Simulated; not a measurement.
# How the atoms of HBr vibrate

HBr in the orthorhombic space group Cmc2₁; a = 5.964 Å, b = 4.981 Å and c = 5.040 Å. Drawn are three of the zone-centre modes. The arrows give direction and relative size of each atom's displacement. Modes computed with LDA by linear response (a plane-wave cutoff of 420 eV and 6 × 6 × 6 k-points), at the computed lattice constants.

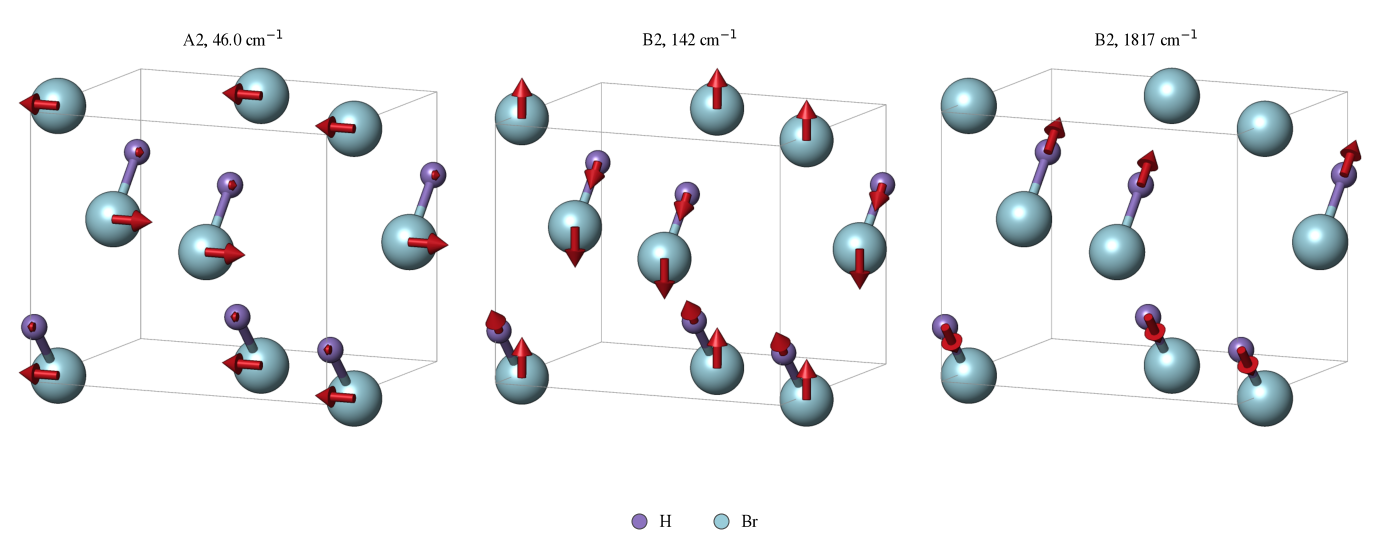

The A2 mode at 46.0 cm⁻¹: Br has 100 % of the kinetic energy. It absorbs no infrared light. The B2 mode at 142 cm⁻¹: Br has 99 % of the kinetic energy. The B2 mode at 1817 cm⁻¹: the Br atoms stay at rest and the H atoms move. For polar vibrations these are the transverse frequencies; the longitudinal partner, which the crystal's own electric field lifts, lies higher.

The run (DFPT phonons, LDA, HBr, 4 atoms, k-mesh 6×6×6, cutoff 420 eV) took 39 s on 2 threads of Intel Xeon 6975P-C (Granite Rapids), shared host.
